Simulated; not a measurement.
# Decaying states in the gap of SrZrO3, part 3 of 3

Aim: the decay constants that govern tunnelling through SrZrO3.

PBE DFT, plane waves, PAW files (the session's first sound run).

So far, gap on the k-mesh (eV): step 2 (the bulk crystal and its band edges, PBE) 3.38; step 3 (complex bands, plane (111), k-mesh 9×9×9, PBE) 3.31; step 5 (complex bands, plane (001), PBE) 3.38; step 8 (PBE norm-conserving, cutoff 1240 eV) 3.38.

## Step 9: Complex bands at another level, cutoff 1240 eV

This step: PBE DFT, plane waves, norm-conserving files; complex bands by layer matching along the plane's normal.

The complex bands at that level, over its own gap, at (0, 0) and (0.5, 0).

Input file input.yaml:

```yaml
crystal:
  lattice:
    - [5.9362943641, 0.0, 0.0]
    - [2.9681471821, 5.1409817237, 0.0]
    - [0.0, 3.4273211491, 2.4234820258]
  atoms:
    - { symbol: Sr, position: [0.5, 0.0, 0.5] }
    - { symbol: Zr, position: [0.0, 0.0, 0.0] }
    - { symbol: O, position: [0.5, 0.5, 0.5] }
    - { symbol: O, position: [0.0, 0.0, 0.5] }
    - { symbol: O, position: [0.0, 0.5, 0.5] }
kpoints:
  mp_grid: { grid: [9, 9, 9] }
scf:
  occupations: { method: fixed }
hamiltonian:
  xc: pbe
  pseudopotentials: { kind: nc }
output:
  eigenvalues: true
  transmission:
    leads: [[0, 0]]
    kpoints: [[0.0, 0.0], [0.5, 0.0]]
    e_range: [-1.0, 4.28]
    de: 0.09
```

Launch:

```sh
$ dft run input.yaml --threads 2 --pin off --max-ram 4096MiB --backend cpu --events-out ev --progress --plain --runs-dir out
```

Numbers of over 12 decimals in the logs are rounded to 6 here.

What it wrote:

```text
[...]
Crystal: 5 atoms, lattice volume = 73.961 Å³
Basis set: ecut = 1240 eV, 7249 PW (Γ), FFT grids on a1−a2+a3, a2−a3, a3
Bands: 25, of which v1, the nominal top of the filled ones, is band 20 counted from 1 (19 counted from 0)
Symmetry: 48 space group operations
[...]
k-points: 35 of 729
[...]
SCF iter   1: F=—  HF=-3710.484428 eV  |F-HF|=—  |Δ(HF+E_count)|=         —  Δρ=4.95e-2  dr2=1.26e0  ethr=3.10e-3  ⟨swp⟩=5.5  Hψ=3846  notcnv=0  defer=76
[...]
SCF iter   8: F=-3710.205814 eV  HF=-3710.205814 eV  |F-HF|=1.08e-8  |Δ(HF+E_count)|=   1.65e-7  Δρ=1.35e-5  dr2=5.86e-8  ethr=2.50e-10  ⟨swp⟩=11.4  Hψ=5750  notcnv=0
SCF 1 converged in 8 iterations: F = -3710.205814 eV  dr2 = 5.86e-8
transmission: 7 of 14 steps passed
transmission: 14 of 14 steps passed
SCF converged after 8 iterations
Free energy (F): -3710.205814 eV
[...]
Internal energy: -3710.205814 eV  (E = F + TS)
E sigma→0 (E₀):  -3710.205814 eV
Fermi energy:    8.629756 eV
[...]
--- Band table (eV; the first three rows and the last of 35) ---
  k-point 0: bands = [... 16 lower, 7.7152, 8.3317, 8.3317, 8.3317, 11.9434, 11.9434, 11.9434, 13.0168, ... 1 higher]
  k-point 1: bands = [... 16 lower, 7.7999, 7.8160, 7.9979, 7.9979, 12.4436, 12.4660, 12.4660, 13.7139, ... 1 higher]
  k-point 2: bands = [... 16 lower, 6.8057, 7.8197, 7.8197, 8.0818, 13.4335, 13.4335, 13.5671, 14.7824, ... 1 higher]
  k-point 34: bands = [... 16 lower, 7.0573, 7.4304, 7.9875, 8.0537, 13.1629, 14.2357, 14.3681, 15.4276, ... 1 higher]
--- Transmission ---
  basis      : 793 plane waves across, 7 finite elements along
  points     : 2, as listed
[...]
crystal 0  : Zr1Sr1O3, at the sites [0, 0], period 2.4235 Å: whole cells are its period
[...]
channels       : 0.000000e0 a spin
[...]
slowest decay  : 0.3298 /Å at (0.0000, 0.0000)
```

Wall time 14 min (2 threads of Intel Xeon 6975P-C (Granite Rapids), shared host); peak memory 3 GiB; 23 min of CPU time.

Numbers from this step:

| Quantity | Value |
| --- | --- |
| free energy | -3710.2058 eV |
| Fermi energy | 8.630 eV |
| gap on the k-mesh | 3.314 eV |
| level to which the leads are filled | 1.657 eV from the Fermi level |
| decay constant at the filling level, zone centre | 0.3298 Å⁻¹ |
| decay constant at the filling level, slowest listed point | 0.3298 Å⁻¹ |

K parallel (0, 0); values up to 1.5 1/Å, a degenerate pair printed once or twice; energies at which all values exceed this have no row. Table of Im kz of the slowest decaying states by energy, zero at the highest filled level on the SCF mesh:

```tsv
energy (eV)	decay 1 (Å⁻¹)	decay 2 (Å⁻¹)	decay 3 (Å⁻¹)	decay 4 (Å⁻¹)
-1.000	0.189	0.258	0.350	0.583
-0.460	0.243	0.444	0.593	0.750
-0.010	0.182	0.214	0.320	0.505
0.530	0.276	0.309	0.331	0.388
0.980	0.312	0.334	0.415	0.433
1.520	0.329	0.336	0.469	0.473
1.970	0.320	0.326	0.475	0.493
2.510	0.275	0.297	0.398	0.504
2.960	0.199	0.220	0.337	0.503
3.500	0.272	0.490	0.511	0.521
4.040	0.179	0.402	0.464	0.495
```

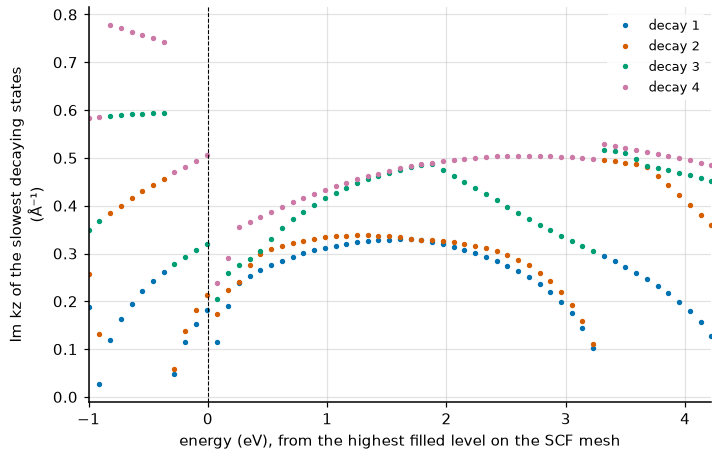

Im kz of the slowest decaying states against energy.

K parallel (0.5, 0); values up to 1.5 1/Å, a degenerate pair printed once or twice; energies at which all values exceed this have no row. Im kz of the slowest decaying states against energy, zero at the highest filled level on the SCF mesh:

```tsv
energy (eV)	decay 1 (Å⁻¹)	decay 2 (Å⁻¹)	decay 3 (Å⁻¹)	decay 4 (Å⁻¹)
-1.000	0.0288	0.151	0.463	0.616
-0.460	0.124	0.253	0.266	0.546
-0.010	0.111	0.257	0.280	0.309
0.530	0.357	0.384	0.397	0.455
0.980	0.403	0.437	0.437	0.495
1.520	0.426	0.463	0.479	0.519
1.970	0.422	0.471	0.502	0.528
2.510	0.388	0.468	0.519	0.527
2.960	0.330	0.455	0.518	0.524
3.500	0.189	0.426	0.497	0.523
4.040	0.376	0.461	0.476	0.512
```

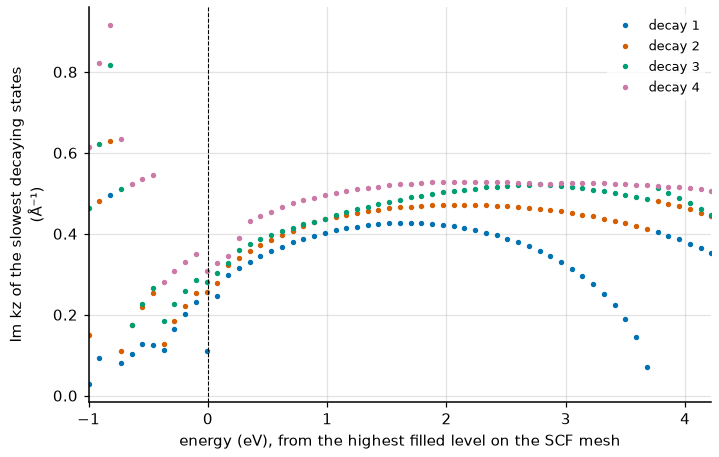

Im kz of the slowest decaying states, plotted against energy.

At the listed wavevectors the last open channel is at -0.01 eV and the next at +3.32 eV on the grid. At +1.70 eV, the grid energy nearest the filling level (the middle of the gap on the SCF mesh), the slowest state at the listed wavevectors decays with κ = 0.330 Å⁻¹, its amplitude falling by e over 3.0 Å; the first such run, plane (111), gave 0.330 Å⁻¹.

## Step 10: A repeat with changed settings

This step: PBE DFT, plane waves, PAW files; complex bands by layer matching along the plane's normal; changed: output.transmission.e_range = [-0.1, 0.1], output.transmission.de = 0.02.

This run repeats an earlier one, its twin (the complex run, plane (111)), with two settings changed (output.transmission.e_range, output.transmission.de; files written aside). It is meant to test what the energy window and step decide. Where the input is shown as a difference, that is against the step before, not the twin.

Edit input.yaml of step 9 so:

```diff
@@ -17,3 +17,2 @@
   xc: pbe
-  pseudopotentials: { kind: nc }
 output:
@@ -23,3 +22,3 @@
     kpoints: [[0.0, 0.0], [0.5, 0.0]]
-    e_range: [-1.0, 4.28]
-    de: 0.09
+    e_range: [-0.1, 0.1]
+    de: 0.02
```

What it wrote:

```text
[...]
Crystal: 5 atoms, lattice volume = 73.961 Å³
Basis set: ecut = 420 eV, 1419 PW (Γ), FFT grids on a1−a2+a3, a2−a3, a3
Bands: 25, of which v1, the nominal top of the filled ones, is band 20 counted from 1 (19 counted from 0)
Symmetry: 48 space group operations
[...]
k-points: 35 of 729
[...]
SCF iter   1: F=—  HF=-9439.146560 eV  |F-HF|=—  |Δ(HF+E_count)|=         —  Δρ=1.01e-3  dr2=7.94e-4  ethr=1.77e-3  ⟨swp⟩=5.2  Hψ=3926  notcnv=0  defer=64
[...]
SCF iter   6: F=-9439.149073 eV  HF=-9439.149073 eV  |F-HF|=1.17e-8  |Δ(HF+E_count)|=   2.49e-7  Δρ=3.53e-6  dr2=1.20e-8  ethr=2.50e-10  ⟨swp⟩=9.7  Hψ=3559  notcnv=0
SCF 1 converged in 6 iterations: F = -9439.149073 eV  dr2 = 1.20e-8
[...]
transmission: 6 of 12 steps passed
transmission: 12 of 12 steps passed
SCF converged after 6 iterations
Free energy (F): -9439.149073 eV
[...]
Internal energy: -9439.149073 eV  (E = F + TS)
E sigma→0 (E₀):  -9439.149073 eV
Fermi energy:    8.563484 eV
[...]
--- Band table (eV; the first three rows and the last of 35) ---
  k-point 0: bands = [... 16 lower, 7.6476, 8.2635, 8.2635, 8.2635, 11.8774, 11.8774, 11.8774, 12.9457, ... 1 higher]
  k-point 1: bands = [... 16 lower, 7.7303, 7.7484, 7.9298, 7.9298, 12.3769, 12.3994, 12.3994, 13.6441, ... 1 higher]
  k-point 2: bands = [... 16 lower, 6.7345, 7.7519, 7.7519, 8.0146, 13.3651, 13.3651, 13.4987, 14.7133, ... 1 higher]
  k-point 34: bands = [... 16 lower, 6.9889, 7.3621, 7.9179, 7.9865, 13.0958, 14.1681, 14.2974, 15.3576, ... 1 higher]
--- Transmission ---
  basis      : 265 plane waves across, 6 finite elements along
  points     : 2, as listed
[...]
crystal 0  : Zr1Sr1O3, at the sites [0, 0], period 2.4235 Å: whole cells are its period
[...]
channels       : 0.000000e0 a spin
[...]
slowest decay  : 0.1363 /Å at (0.0000, 0.0000)
```

The job ended after 8.9 s (2 threads; peak memory 0.58 GiB).

This step gave:

* free energy: -9439.1491 eV
* Fermi energy: 8.563 eV

K parallel (0, 0); values up to 1.5 1/Å, a degenerate pair printed once or twice; energies at which all values exceed this have no row. The Im kz of the slowest decaying states by energy, zero at the highest filled level on the SCF mesh:

```tsv
energy (eV)	decay 1 (Å⁻¹)	decay 2 (Å⁻¹)	decay 3 (Å⁻¹)	decay 4 (Å⁻¹)
-0.1000	0.154	0.183	0.308	0.494
-0.0800	0.161	0.191	0.311	0.497
-0.0600	0.167	0.198	0.314	0.499
-0.0400	0.174	0.205	0.316	0.502
-0.0200	0.179	0.211	0.319	0.504
0.0000	0.185	0.218	0.322	0.507
0.0200	0.190	0.223	0.325	0.509
0.0400	0.0504	0.0758	0.195	0.229
0.0600	0.0894	0.136	0.200	0.234
0.0800	0.116	0.176	0.205	0.239
0.1000	0.136	0.207	0.209	0.244
```

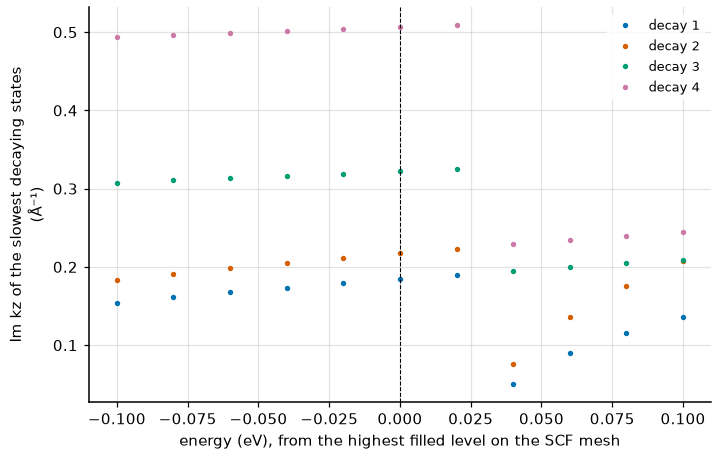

Im kz of the slowest decaying states against energy.

K parallel (0, 0). Re kz of states that move upwards against energy, zero at the highest filled level on the SCF mesh:

```tsv
energy (eV)	channel 1 (Å⁻¹)	channel 2 = channel 3 (Å⁻¹)
-0.1000	0.997	1.10
-0.0800	1.02	1.12
-0.0600	1.05	1.13
-0.0400	1.08	1.15
-0.0200	1.11	1.18
0.0000	1.15	1.20
0.0200	1.21	1.24
0.0400	-	-
0.0600	-	-
0.0800	-	-
0.1000	-	-
```

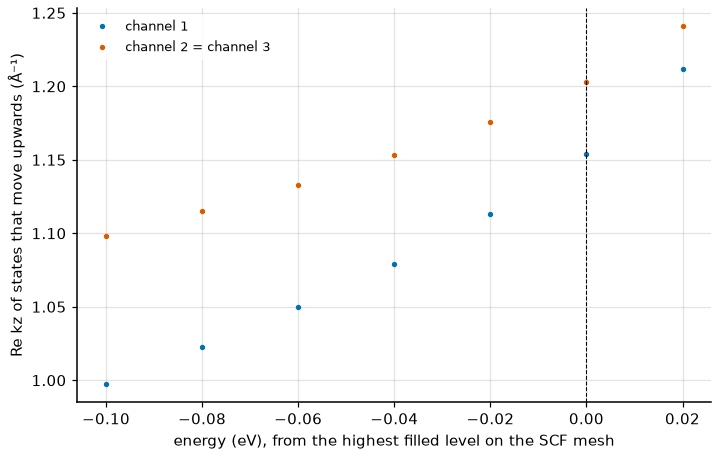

Re kz of states that move upwards, plotted against energy.

K parallel (0.5, 0); values up to 1.5 1/Å, a degenerate pair printed once or twice; energies at which all values exceed this have no row. The Im kz of the slowest decaying states by energy, zero at the highest filled level on the SCF mesh:

```tsv
energy (eV)	decay 1 (Å⁻¹)	decay 2 (Å⁻¹)	decay 3 (Å⁻¹)	decay 4 (Å⁻¹)
-0.1000	0.233	0.255	0.286	0.352
-0.0800	0.239	0.261	0.292	0.356
-0.0600	0.244	0.267	0.297	0.360
-0.0400	0.250	0.273	0.302	0.364
-0.0200	0.0849	0.255	0.278	0.307
0.0000	0.135	0.260	0.284	0.311
0.0200	0.171	0.265	0.289	0.316
0.0400	0.200	0.270	0.294	0.320
0.0600	0.225	0.275	0.299	0.324
0.0800	0.247	0.280	0.303	0.328
0.1000	0.267	0.284	0.308	0.332
```

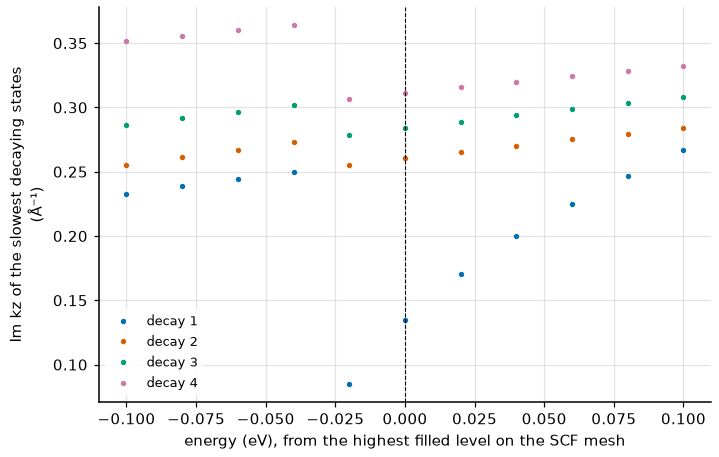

Im kz of the slowest decaying states, plotted against energy.

## Step 11: What came out

| Property | Result |
| --- | --- |
| band gap | 3.28 eV |
| least decay constant at mid-gap, normal to (111) | 0.330 Å⁻¹ |
| least decay constant at mid-gap, normal to (001) | 0.273 Å⁻¹ |
| least decay constant at mid-gap, normal to (110) | 0.284 Å⁻¹ |
| least decay constant on a mesh, normal to (111) | 0.330 Å⁻¹ |
| least decay constant on a mesh, normal to (110) | 0.284 Å⁻¹ |
| least decay constant, norm-conserving files | 0.330 Å⁻¹ |

In words: With PBE, the slowest decay at the wavevectors tried is κ = 0.273 Å⁻¹, normal to (001). Through such a film the transmission near mid-gap falls as exp(−2κd), a factor of ten every 4.2 Å. The decay depends on direction: 1.2 times faster normal to (111). A free electron under a barrier of half the gap would need a mass of 0.17 mₑ to decay at this rate. With norm-conserving files the gap goes from 3.28 to 3.28 eV and the decay constant, over the first 2 listed wavevectors, from 0.330 to 0.330 Å⁻¹. A semilocal functional narrows gaps, so real decay constants are likely larger.

[Logs are printed without paths, hosts, clocks, repeated set-up lines and the standing remarks that a program may print on its own settings, such as how far it seeks lower states.]

[Hosts, paths, dates, database ids (printed as entryN), source tags and the programs' standing remarks are cut or masked in the printed files.]
